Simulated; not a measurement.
## Run report: CH₄BOSi (charge +1), single-point calculation

CH₄BOSi, charge +1, computed with RKS PBE0-D4/def2-TZVPP.

The geometry is a minimum found at another level. The geometry comes from this level: PBE0-D4/def2-TZVP.

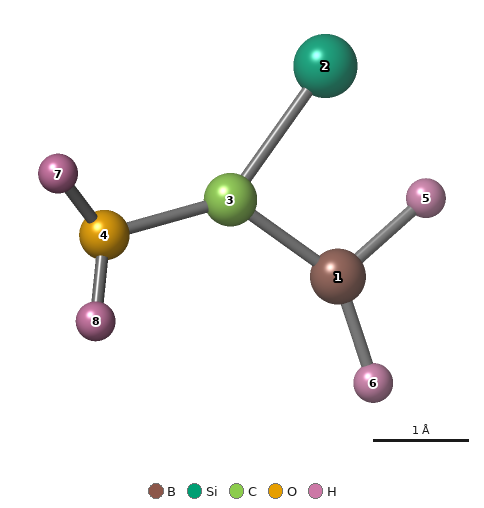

Fig. 1: The input geometry (ball-and-stick view, seen at a tilt; atoms are numbered from 1 in the order of the input).

**Key numbers**

- outcome: converged
- total energy: −11686.7714 eV
- mean-field energy: −11686.6571 eV
- dispersion energy: −0.1142 eV
- SCF solution under orbital rotations: stable
- HOMO: −12.50 eV
- LUMO: −6.46 eV
- hardware: 2 threads of Arm Neoverse V2, 23 GiB of memory available, shared host
- wall time: 2.9 s (CPU time 5.4 s)
- peak memory: 0.39 GiB

**The input**
```yaml
crystal:
  periodic: [false, false, false]
  atoms:
    - {symbol: B, position_ang: [-0.715792, 0.788622, -0.458879]}
    - {symbol: Si, position_ang: [1.156765, 1.546510, 0.463991]}
    - {symbol: C, position_ang: [0.292796, 0.021405, 0.217358]}
    - {symbol: O, position_ang: [0.337420, -1.367875, 0.550269]}
    - {symbol: H, position_ang: [-0.292347, 1.995014, -0.447102]}
    - {symbol: H, position_ang: [-1.761693, 0.706835, -1.008305]}
    - {symbol: H, position_ang: [1.224444, -1.750549, 0.669188]}
    - {symbol: H, position_ang: [-0.241584, -1.939963, 0.013479]}
basis:
  gaussian: {orbitals: def2-TZVPP}
total_charge: 1
hamiltonian: {xc: pbe0, dispersion: d4}
output: {orbitals: {seedname: orbitals}}
```

Launch command:
```bash
dft run in.yaml --threads 2 --pin off --events-out ev --progress --plain --max-ram 4352MiB
```

**Log**
```
Functional definition: PBE0
  name "PBE0"
  cite "Adamo & Barone, J. Chem. Phys. 110, 6158 (1999) doi:10.1063/1.478522"
  cite "Perdew, Burke & Ernzerhof, Phys. Rev. Lett. 77, 3865 (1996) doi:10.1103/PhysRevLett.77.3865"
  parent pbe
  parameter a = 0.25
  parameter kappa = 0.804
  parameter beta = 0.06672455060314922
  exchange = (1 - a)*pbe_x(kappa = kappa, mu = beta*pi^2/3) + a*exact_x
  correlation = pbe_c(beta = beta)
1027 factors; their error is unknown
mean field evaluation 1: about -11670.7767 eV, gradient 8.5e1 eV
mean field evaluation 2: about -11624.2301 eV, gradient 1.5e2 eV
mean field evaluation 4: about -11686.3104 eV, gradient 1.2e1 eV
mean field evaluation 8: about -11686.6354 eV, gradient 1.6e-1 eV
mean field evaluation 16: about -11686.6571 eV, gradient 9.8e-5 eV
mean field -11686.65711095 eV, -429.4767273268 hartree, gradient 2.5e-5 eV, S^2 0.000000; 0 other end points of the search recorded, 0 dependent functions left out
reference -11686.65714115 eV, -429.4767284366 hartree; 18, 18 occupied and 173, 173 virtual orbitals, 1027 factors
Total energy: -11686.77136120 eV, -429.4809259459 hartree
```

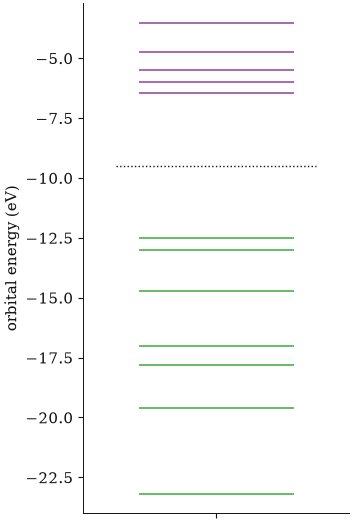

Fig. 2: Orbital energies near the frontier; the dotted line parts filled from empty levels, and levels within 0.02 eV of each other stand side by side. Highest filled −12.50 eV, lowest empty −6.46 eV, 6.04 eV apart.
